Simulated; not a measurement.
**Charge state +2 of H_O in HfO2 (P2_1/c)**

One charge state (+2) of a hydrogen on a lattice site in HfO2 (P2_1/c), run in a cell of 96 host atoms with 1 O taken out and 1 H put in.

Method: plane-wave PAW DFT, r2SCAN; relaxation and single points of a defect supercell at fixed charge in a uniform background.

## 1. The structure

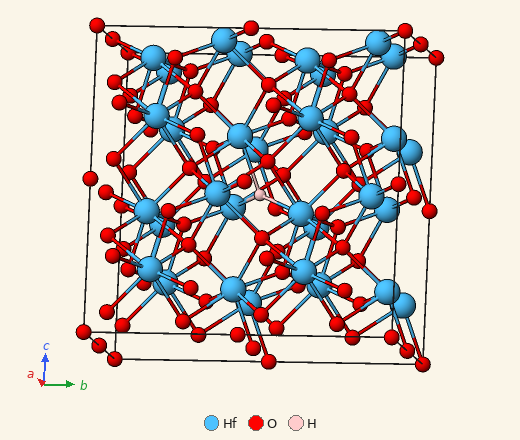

The cell as given, slightly off an axis (hafnium blue, oxygen red, hydrogen pink). Bonds to atoms that aren't drawn are left out. Some periodic images of atoms are drawn too.

The cell holds 96 atoms: 32 Hf, 63 O and 1 H. Cell: a = 10.229 Å, b = 10.363 Å, c = 10.593 Å, α = 90.0°, β = 99.5°, γ = 90.0°. It derives from HfO2 (space group P2_1/c). Nearest the centre at fractional (0.535, 0.583, 0.422): H84 at 0.00 Å, Hf73 at 2.04 Å, Hf2 at 2.05 Å, Hf88 at 2.14 Å, O91 at 2.53 Å, O22 at 2.57 Å, O93 at 2.79 Å, O81 at 2.79 Å. The cell carries charge +2.

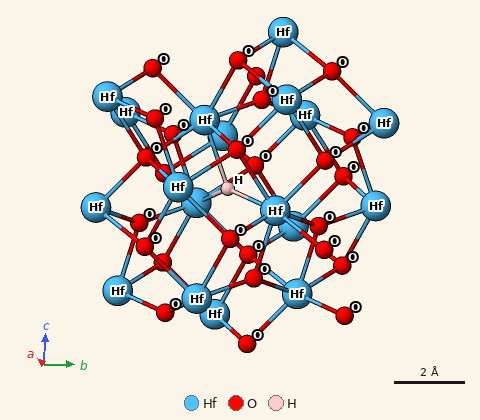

The atoms within 5 Å of the centre.

Screening for the image-charge correction: ε∞ = principal values (4.69, 5.07, 5.10), ε0 = principal values (14.94, 18.84, 20.97), from a response run on this crystal (DFPT, PBEsol) at that run's own cell.

The cell's shortest repeat is 10.2 Å.

The total moment is held at 1 μB.

## 2. Geometry, r2SCAN

Each atom starts 0.05 Å or so off its site in a random direction. Forces are taken at one point at (¼, ¼, ¼). The cell holds 2 electrons fewer than the neutral one, with a uniform background that keeps it neutral on the whole. The electron count is odd, so at least one spin is unpaired; this run locks the moment at 1 μB.

The input, qp2_M1.relax/input.yaml:

```yaml
crystal:
  lattice:
    - [5.1147261, 0.0, 0.00439019]
    - [0.0, 5.18131446, 0.0]
    - [-0.87521973, 0.0, 5.22383692]
  atoms:
    - { symbol: Hf, position: [0.27617736, 0.45817268, 0.70826145] }
    - { symbol: Hf, position: [0.72382264, 0.95817268, 0.79173855] }
    - { symbol: Hf, position: [0.72382264, 0.54182732, 0.29173855] }
    - { symbol: Hf, position: [0.27617736, 0.04182732, 0.20826145] }
    - { symbol: O, position: [0.44799702, 0.74237159, 0.97842199] }
    - { symbol: O, position: [0.55200298, 0.24237159, 0.52157801] }
    - { symbol: O, position: [0.55200298, 0.25762841, 0.02157801] }
    - { symbol: O, position: [0.44799702, 0.75762841, 0.47842199] }
    - { symbol: O, position: [0.06994267, 0.3334755, 0.34426316] }
    - { symbol: O, position: [0.93005733, 0.8334755, 0.15573684] }
    - { symbol: O, position: [0.93005733, 0.6665245, 0.65573684] }
    - { symbol: O, position: [0.06994267, 0.1665245, 0.84426316] }
  supercell: [2, 2, 2]
  defects: [{ substitution: { at: 83, symbol: H } }]
total_charge: 2
basis:
  ecutwfc: 500
  xc_grid: 2
hamiltonian:
  xc: r2scan
  pseudopotentials: { kind: paw, paw: { folder: soft_1 } }
kpoints:
  mp_grid: { grid: [1, 1, 1], shift: [0.25, 0.25, 0.25] }
magnetization:
  spin_polarized: true
  initial_magnetization: 1
  spin_locking: { lock_magnetization: hard }
scf:
  occupations: { method: fixed }
  max_iter: 100
output:
  forces: true
  charged_corrections:
    epsilon: [[5.04, 0.0, 0.14], [0.0, 5.07, 0.0], [0.14, 0.0, 4.75]]
    static_epsilon: [[20.65, 0.0, 1.35], [0.0, 18.84, 0.0], [1.35, 0.0, 15.26]]
relax:
  f_tol: 0.02
  max_steps: 80
  random_displacement: { amplitude: 0.05, seed: 2563 }
checkpoint:
  write: "../qp2_M1.relax.run"
  compress: false
  write_wavefunctions: true
  write_every: 100000
```

Started as:

```
$ dft run input.yaml --threads 5 --pin off --max-ram 37683MiB --backend cuda --events-out ev --progress --plain --runs-dir out
```

Numbers of over 12 decimals in the logs are rounded to 6 here.

What it wrote:

```text
[... repeated set-up lines and file paths are left out, and long positions are rounded to six places ...]
Warning: This run holds its total moment fixed (magnetization.spin_locking.lock_magnetization: hard) and mixes its density by anderson or broyden (scf.mixing.algorithm, typed or taken by auto). [...]
Engine: dft, x86_64-unknown-linux-gnu
Pseudopotentials: kind: paw
Pseudopotential: Hf, paw, valence charge 26, recommended cutoff 500 eV (meta_gga), soft_1/Hf.paw
Pseudopotential: O, paw, valence charge 6, recommended cutoff 500 eV (meta_gga), soft_1/O.paw
Pseudopotential: H, paw, valence charge 1, recommended cutoff 500 eV (meta_gga), soft_1/H.paw
Functional definition: r2SCAN
  parameter k0 = 0.174
  parameter k1 = 0.065
  parameter a1 = 4.9479
  exchange = r2scan_x(k0 = k0, k1 = k1, a1 = a1)
  correlation = r2scan_c
device memory: the entry about to start is reckoned to put 11.5 GiB on a device that reports 17.3 GiB free
GPU FFT provider: cuFFT
GPU libraries: cuBLAS 13.8.2, cuFFT 12.4.0, cuSOLVER 12.3.4
Crystal: 96 atoms, lattice volume = 1107.655 Å³
Basis set: ecut = 500 eV, 28081 PW (Γ), exchange–correlation on 150×160×160 points (8 copies of the dense FFT grid, shifted against one another)
Bands: 726, of which v1, the nominal top of the filled ones, is band 605 counted from 1 (604 counted from 0)
Symmetry: 1 space group operations
k-points: 1
Non-local potential: Hf, projectors of the file, l = 0: 3, l = 1: 2, l = 2: 2, l = 3: 3
Non-local potential: O, projectors of the file, l = 0: 2, l = 1: 2, l = 2: 1
Non-local potential: H, projectors of the file, l = 0: 2, l = 1: 1
PAW form: soft (Blöchl's): semilocal exchange-correlation on the pseudo side does not see the compensation charge
PAW frozen core: Hf, regenerated for the run's functional (the file was generated under x = pbe(κ = 0.804, μ = 0.219515), c = pbe(β = 0.066725))
PAW frozen core: O, regenerated for the run's functional (the file was generated under x = pbe(κ = 0.804, μ = 0.219515), c = pbe(β = 0.066725))
PAW one-centre angular grid: Hf, 974 points (default); XC on 224 Gauss nodes
PAW one-centre angular grid: O, 302 points (default); XC on 160 Gauss nodes
PAW one-centre angular grid: H, 302 points (default); XC on 160 Gauss nodes
Initial density: superposition of atomic densities (chi_scale 0.1, normalization cell, long waves kept (reshape's long-wave potential 0.37 eV rms))
Starting moments: Σ|m| = 1 μB on 96 of 96 sites
Initial wavefunctions: pseudopotential atomic-orbital guess
GPU buffer pool allocated for 480000 grid points (all kernels)
GPU transforms: local potential: pruned to the plane-wave sphere, on 75×75×80; band sums: pruned to the plane-wave sphere, on 75×80×80
Functional: x = r2scan, c = r2scan; τ floored in thin density (d = 2e-4 eV/Å³)
SCF iter   1: F=—  HF=-539557.322004 eV  |F-HF|=—  |Δ(HF+E_count)|=         —  Δρ=4.95e-2 (↑4.78e-2 ↓4.95e-2)  dr2=8.80e1  dr2_τ=1.25e0  dr2_m=1.13e-1  M=1.000 μB ∫|m|=1.105 μB  β_m=1.20  ethr=3.10e-3  ⟨swp⟩=5.0  Hψ=3915  notcnv=0  defer=236
preconditioner: auto → Resta (q_TF=auto, 2.768 Å⁻¹)  ε∞=4.5  [insulator: Δε(μ)=0.269 eV  Ē_g=20.144 eV  n_scr=410 (ndim 8)  ℏωp=37.8 eV  f_vac=0.009  ε∞_Penn≈4.5]
spin=Collinear: Resta preconditioning applied to the charge; magnetization (m = ρ↑ − ρ↓) channel mixes plain (no charge-response kernel on spin).
SCF iter   2: F=—  HF=-539545.203826 eV  |F-HF|=—  |Δ(HF+E_count)|=    1.21e1  Δρ=3.30e-2 (↑3.30e-2 ↓3.29e-2)  dr2=4.12e1  dr2_τ=4.76e-1  dr2_m=1.82e-3  M=1.000 μB ∫|m|=1.248 μB  β_m=1.20  ethr=3.10e-3  ⟨swp⟩=2.0  Hψ=2450  notcnv=0  defer=234  κ⁻¹=1.0e0(r=1)
SCF iter   3: F=—  HF=-539540.204170 eV  |F-HF|=—  |Δ(HF+E_count)|=    5.00e0  Δρ=1.70e-2 (↑1.37e-2 ↓1.70e-2)  dr2=1.05e1  dr2_τ=1.69e-1  dr2_m=2.34e-1  M=1.000 μB ∫|m|=1.444 μB  β_m=1.20  ethr=3.10e-3  ⟨swp⟩=2.0  Hψ=2768  notcnv=0  defer=234  κ⁻¹=1.2e-1(r=2)
SCF iter   4: F=—  HF=-539539.093275 eV  |F-HF|=—  |Δ(HF+E_count)|=    1.11e0  Δρ=1.16e-2 (↑8.25e-3 ↓1.16e-2)  dr2=3.39e0  dr2_τ=7.67e-2  dr2_m=3.42e-1  M=1.000 μB ∫|m|=1.351 μB  β_m=1.20  ethr=8.69e-4  ⟨swp⟩=2.0  Hψ=2092  notcnv=0  defer=239  κ⁻¹=1.1e-1(r=3)
SCF iter   5: F=—  HF=-539539.215370 eV  |F-HF|=—  |Δ(HF+E_count)|=   1.22e-1  Δρ=6.86e-3 (↑4.65e-3 ↓6.86e-3)  dr2=1.30e0  dr2_τ=1.91e-2  dr2_m=5.51e-2  M=1.000 μB ∫|m|=1.330 μB  β_m=1.20  ethr=2.80e-4  ⟨swp⟩=2.5  Hψ=2432  notcnv=0  defer=239  κ⁻¹=1.1e-2(r=4)
SCF iter   6: F=—  HF=-539539.383587 eV  |F-HF|=—  |Δ(HF+E_count)|=   1.68e-1  Δρ=3.85e-3 (↑3.31e-3 ↓3.85e-3)  dr2=4.54e-1  dr2_τ=5.92e-3  dr2_m=1.16e-2  M=1.000 μB ∫|m|=1.293 μB  β_m=1.20  ethr=1.07e-4  ⟨swp⟩=2.0  Hψ=2039  notcnv=0  defer=239  κ⁻¹=3.0e-3(r=5)
SCF iter   7: F=—  HF=-539539.560918 eV  |F-HF|=—  |Δ(HF+E_count)|=   1.77e-1  Δρ=9.24e-3 (↑1.61e-3 ↓9.24e-3)  dr2=1.86e0  dr2_τ=2.29e-2  dr2_m=2.10e-1  M=1.000 μB ∫|m|=1.407 μB  β_m=1.20  ethr=3.76e-5  ⟨swp⟩=2.5  Hψ=2430  notcnv=0  defer=239  κ⁻¹=1.2e-3(r=6)
SCF iter   8: F=—  HF=-539539.512072 eV  |F-HF|=—  |Δ(HF+E_count)|=   4.88e-2  Δρ=2.17e-3 (↑1.04e-3 ↓2.17e-3)  dr2=1.28e-1  dr2_τ=1.83e-3  dr2_m=9.51e-3  M=1.000 μB ∫|m|=1.290 μB  β_m=1.20  ethr=3.76e-5  ⟨swp⟩=2.0  Hψ=2262  notcnv=0  defer=239  κ⁻¹=7.4e-4(r=7)
SCF iter   9: F=—  HF=-539539.497074 eV  |F-HF|=—  |Δ(HF+E_count)|=   1.50e-2  Δρ=1.54e-3 (↑4.23e-4 ↓1.54e-3)  dr2=6.29e-2  dr2_τ=7.77e-4  dr2_m=5.73e-3  M=1.000 μB ∫|m|=1.286 μB  β_m=1.20  ethr=1.06e-5  ⟨swp⟩=2.0  Hψ=1221  notcnv=0  defer=239  κ⁻¹=1.4e-4(r=8)
SCF iter  10: F=—  HF=-539539.510208 eV  |F-HF|=—  |Δ(HF+E_count)|=   1.31e-2  Δρ=8.04e-4 (↑3.35e-4 ↓8.04e-4)  dr2=1.69e-2  dr2_τ=2.40e-4  dr2_m=1.41e-3  M=1.000 μB ∫|m|=1.282 μB  β_m=1.20  ethr=5.21e-6  ⟨swp⟩=2.0  Hψ=1221  notcnv=0  defer=239  κ⁻¹=4.4e-5(r=8)
SCF iter  11: F=—  HF=-539539.506606 eV  |F-HF|=—  |Δ(HF+E_count)|=   3.60e-3  Δρ=4.21e-4 (↑2.40e-4 ↓4.21e-4)  dr2=3.92e-3  dr2_τ=7.42e-5  dr2_m=3.68e-4  M=1.000 μB ∫|m|=1.284 μB  β_m=1.20  ethr=1.39e-6  ⟨swp⟩=2.0  Hψ=1849  notcnv=0  defer=237  κ⁻¹=3.7e-5(r=8)
SCF iter  12: F=—  HF=-539539.505513 eV  |F-HF|=—  |Δ(HF+E_count)|=   1.09e-3  Δρ=3.11e-4 (↑1.68e-4 ↓3.11e-4)  dr2=2.25e-3  dr2_τ=3.16e-5  dr2_m=1.72e-4  M=1.000 μB ∫|m|=1.284 μB  β_m=1.20  ethr=3.24e-7  ⟨swp⟩=2.0  Hψ=1759  notcnv=0  defer=236  κ⁻¹=2.6e-5(r=8)
SCF iter  13: F=—  HF=-539539.506037 eV  |F-HF|=—  |Δ(HF+E_count)|=   5.24e-4  Δρ=1.60e-4 (↑8.41e-5 ↓1.60e-4)  dr2=5.91e-4  dr2_τ=8.25e-6  dr2_m=4.99e-5  M=1.000 μB ∫|m|=1.283 μB  β_m=1.20  ethr=1.86e-7  ⟨swp⟩=2.0  Hψ=2426  notcnv=0  defer=237  κ⁻¹=6.1e-6(r=8)
[...]
SCF iter   5: F=—  HF=-539542.237898 eV  |F-HF|=—  |Δ(HF+E_count)|=   6.70e-3  Δρ=1.97e-5 (↑1.87e-5 ↓1.97e-5)  dr2=1.34e-5  dr2_τ=1.16e-7  dr2_m=6.06e-8  M=1.000 μB ∫|m|=1.294 μB  β_m=1.20  ethr=3.82e-9  ⟨swp⟩=2.0  Hψ=1595  notcnv=0  defer=234  κ⁻¹=8.1e-4(r=4)
SCF iter   6: F=—  HF=-539542.237897 eV  |F-HF|=—  |Δ(HF+E_count)|=   4.13e-7  Δρ=1.02e-5 (↑7.80e-6 ↓1.02e-5)  dr2=2.64e-6  dr2_τ=5.38e-8  dr2_m=1.75e-7  M=1.000 μB ∫|m|=1.294 μB  β_m=1.20  ethr=1.11e-9  ⟨swp⟩=2.0  Hψ=2363  notcnv=0  defer=234  κ⁻¹=3.6e-4(r=5)
SCF iter   7: F=—  HF=-539542.237898 eV  |F-HF|=—  |Δ(HF+E_count)|=   3.51e-7  Δρ=5.43e-6 (↑5.14e-6 ↓5.43e-6)  dr2=6.73e-7  dr2_τ=1.07e-8  dr2_m=9.72e-9  M=1.000 μB ∫|m|=1.294 μB  β_m=1.20  ethr=2.19e-10  ⟨swp⟩=2.0  Hψ=2421  notcnv=0  defer=234  κ⁻¹=9.9e-5(r=6)
SCF iter   8: F=—  HF=-539542.237898 eV  |F-HF|=—  |Δ(HF+E_count)|=   3.26e-7  Δρ=3.52e-6 (↑3.32e-6 ↓3.52e-6)  dr2=2.58e-7  dr2_τ=3.78e-9  dr2_m=3.90e-9  M=1.000 μB ∫|m|=1.294 μB  β_m=1.20  ethr=5.56e-11  ⟨swp⟩=2.0  Hψ=2062  notcnv=0  defer=234  κ⁻¹=2.8e-5(r=7)
SCF iter   9: F=—  HF=-539542.237898 eV  |F-HF|=—  |Δ(HF+E_count)|=   1.73e-7  Δρ=2.10e-6 (↑2.10e-6 ↓2.09e-6)  dr2=1.09e-7  dr2_τ=1.22e-9  dr2_m=1.28e-10  M=1.000 μB ∫|m|=1.294 μB  β_m=1.20  ethr=8.27e-12  ⟨swp⟩=3.0  Hψ=3878  notcnv=0  κ⁻¹=6.5e-6(r=8)
SCF iter  10: F=-539542.237898 eV  HF=-539542.237898 eV  |F-HF|=4.31e-9  |Δ(HF+E_count)|=   6.69e-8  Δρ=6.96e-7 (↑5.35e-7 ↓6.96e-7)  dr2=1.32e-8  dr2_τ=2.29e-10  dr2_m=6.16e-10  M=1.000 μB ∫|m|=1.294 μB  ethr=8.27e-12  ⟨swp⟩=3.0  Hψ=3878  notcnv=0
SCF 9 converged in 10 iterations: F = -539542.237898 eV  dr2 = 1.32e-8
relax step   9: F+E_penalty+E_count = -539542.23789831 eV  Δ(F+E_penalty+E_count) = -5.942e-4 eV  max|allowed force component| = 1.921e-2 eV/Å  Δτ_max = 0.0190 Å  (10 SCF iters, accepted)
NSCF: frozen V_eff on 1 k-points
the band table was solved once a step of the walk had ended and its energy, with any forces and stress, was formed, with the checks that follow a solve (6093 applications of the Hamiltonian). They found nothing against the state; [...]
iter 1 solved again at ethr=1.10e-12 eV; its pass at ethr=3.10e-3 eV (dr2=1.33e-8 eV) is discarded
SCF iter   1: F=—  HF=-539542.237898 eV  |F-HF|=—  |Δ(HF+E_count)|=         —  Δρ=6.97e-7 (↑5.35e-7 ↓6.97e-7)  dr2=1.32e-8  dr2_τ=2.30e-10  dr2_m=6.14e-10  M=1.000 μB ∫|m|=1.294 μB  β_m=1.20  ethr=1.10e-12  ⟨swp⟩=2.0  Hψ=5237  notcnv=0
SCF iter   2: F=-539542.237898 eV  HF=-539542.237898 eV  |F-HF|=3.84e-9  |Δ(HF+E_count)|=   3.73e-9  Δρ=4.09e-7 (↑4.09e-7 ↓4.05e-7)  dr2=6.84e-9  dr2_τ=6.13e-11  dr2_m=8.88e-12  M=1.000 μB ∫|m|=1.294 μB  ethr=1.09e-12  ⟨swp⟩=2.5  Hψ=2670  notcnv=0
SCF 10 converged in 2 iterations: F = -539542.237898 eV  dr2 = 6.84e-9
NSCF: frozen V_eff on 1 k-points
the band table was solved once a step of the walk had ended and its energy, with any forces and stress, was formed, with the checks that follow a solve (4524 applications of the Hamiltonian). They found nothing against the state; [...]
SCF converged after 2 iterations
Stability not checked: this state was not tested for a lower state beside it, because the mixer in use, unlike msr1, does not test its closes by its own steps (another_mixer; see scf.mixing.algorithm and scf.lower_state_search)
Magnetization: 1.0000 μB (605.0000 up, 604.0000 down)
Absolute magnetization: 1.3003 μB (∫|ρ↑−ρ↓|, with the PAW one-centre terms)
Spin contamination: 0.0032 ħ² per cell (⟨S²⟩ above its minimum at these occupations)
Per-site moments (μB) at R_I (Å): [(-0.00210811, 0.839827), (-5.183346744225884e-5, 0.835190), (-6.74748775443336e-5, 0.839113), [... 93 left out ...]
Free energy (F): -539542.237898 eV
Harris-Foulkes:  -539542.237898 eV  (|F-HF|=3.84e-9)
Internal energy: -539542.237898 eV  (E = F + TS)
E sigma→0 (E₀):  -539542.237898 eV
Fermi energy:    12.378088 (↑ 12.376665, ↓ 12.378088) eV
--- Per-component energies (eV) ---
  E_band       = -2367.753924
  E_kinetic    = 23655.207677
  E_local      = -237189.961248  (includes V_loc(G=0)·N_el)
  E_nonlocal   = 5213.217867
  E_hartree    = 112762.709145
  E_xc         = -12545.119925
  E_vxc        = -15421.810670  (∫ρ·V_xc dr)
  E_paw        = -257526.431576  (= ΣΔE_a)
  E_vpaw       = -5002.507795  (= ΣTr[D̂ρ^β])
  E_aug_tail   = 0.019786  (compensation charges beyond the density's cutoff)
  E_vtau       = 852.664146  (kinetic-family band-sum trace: ∫τ·v_τ [+ j·A + Jᵃ·Aᵃ] dr)
  E_ewald      = -173920.157065
  E_core_change = 8.277441  (= ΣΔE_core)
  E_smearing   = -0.000000  (= −TS)
  E_closure    = 0.000000  (closes the sum)
  E_deformation_potential = 44.256937  (in the stress; not in F)
  Σ components = -539542.237898   (vs F -539542.237898, Δ=0.00e0)
--- Forces (eV/Å), atoms counted from 1 ---
  atom   1  Hf     0.00482050    -0.00425890    -0.00149291
  atom   2  Hf     0.00110147    -0.00496045    -0.00945741
  [... 8 atoms left out ...]
  atom  11  O      0.00020034     0.00434080     0.00490374
  [... 10 atoms left out ...]
  atom  22  O     -0.00369572     0.00178438    -0.00097377
  [... 12 atoms left out ...]
  atom  35  O     -0.00463737     0.00454027    -0.00031161
  [... 37 atoms left out ...]
  atom  73  Hf     0.00277620     0.01289569    -0.01918335
  [... 7 atoms left out ...]
  atom  81  O     -0.00126175    -0.00538301     0.00571552
  [... 2 atoms left out ...]
  atom  84  H     -0.00326507    -0.00465024    -0.00387699
  [... 3 atoms left out ...]
  atom  88  Hf    -0.00113088    -0.00330883     0.00434085
  [... 2 atoms left out ...]
  atom  91  O      0.00607661     0.00241820     0.00141731
  [... 1 atom left out ...]
  atom  93  O      0.00393104    -0.00508019     0.00439732
  [... 3 atoms left out ...]
  max |Σ_I F_I| component: 2.05e-3 eV/Å
--- Charged-cell corrections in eV (Makov–Payne, q = +2.000 e, ε = [[20.650, 0.000, 1.350], [0.000, 18.840, 0.000], [1.350, 0.000, 15.260]]) ---
  F (periodic)     = -539542.237898  (uncorrected; the corrections below are reported, never added to it)
  E_corr1          = +0.434053  (monopole, q²α_M/2ε̄L, of the cell on which ε is isotropic)
  F Makov-Payne    = -539541.803845  (F + E_corr1; no measured alignment; for a localised charge, not one spread in a band: unchecked)
  no potential alignment in this run, which stands beside a crystal: run the host's input off dft write-host-input, and read the two finished runs by dft place-levels (neither reads a slab, a wire or a sheet, whose cell leaves a vacuum)
--- Band table (eV) ---
  k-point 0 ↑: bands = ["-49.6285", "-49.5339", "-49.4895", "-49.4758", [... 718 left out ...] "21.7466", "21.7730", "21.7871", "21.8137"]
  k-point 0 ↓: bands = ["-49.6286", "-49.5340", "-49.4927", "-49.4760", [... 718 left out ...] "21.7531", "21.7798", "21.7914", "21.8197"]
--- Relaxed structure (9 steps of the walk, 7 accepted, 0 SCFs on fresh bases) ---
  F+E_penalty+E_count = -539542.23789831 eV   max|allowed force component| = 1.921e-2 eV/Å
  atoms:
    - { symbol: Hf, position: [0.138488, 0.227521, 0.353151] }
    - { symbol: Hf, position: [0.354749, 0.475509, 0.394331] }
    [... 8 atoms left out ...]
    - { symbol: O, position: [0.467940, 0.340826, 0.325418] }
    [... 10 atoms left out ...]
    - { symbol: O, position: [0.465536, 0.419134, 0.571985] }
    [... 12 atoms left out ...]
    - { symbol: O, position: [0.465323, 0.827631, 0.332770] }
    [... 37 atoms left out ...]
    - { symbol: Hf, position: [0.642147, 0.734995, 0.351763] }
    [... 7 atoms left out ...]
    - { symbol: O, position: [0.533220, 0.659325, 0.180791] }
    [... 2 atoms left out ...]
    - { symbol: H, position: [0.530197, 0.583787, 0.424975] }
    [... 3 atoms left out ...]
    - { symbol: Hf, position: [0.640130, 0.517211, 0.608635] }
    [... 2 atoms left out ...]
    - { symbol: O, position: [0.762891, 0.629060, 0.506949] }
    [... 1 atom left out ...]
    - { symbol: O, position: [0.535643, 0.666244, 0.668043] }
    [... 3 atoms left out ...]
```

It took 57 s on 1 × NVIDIA H100 80GB HBM3 with 5 threads of AMD EPYC 7R13 (Zen 3), shared host; peak memory 4.2 GiB.

(Continued in part 2 of 2.)

[Logs are printed without paths, hosts, clocks, repeated set-up lines and the standing remarks that a program may print on its own settings, such as how far it seeks lower states.]

[Hosts, paths, dates, database ids (printed as entryN), source tags and the programs' standing remarks are cut or masked in the printed files.]

[A defect's name tells the site on which it was built; relaxed atoms can leave that site.]

[For some hosts the program warned that the k-mesh of the response run may be too coarse for force constants and the static dielectric constant; such warnings are not shown here.]
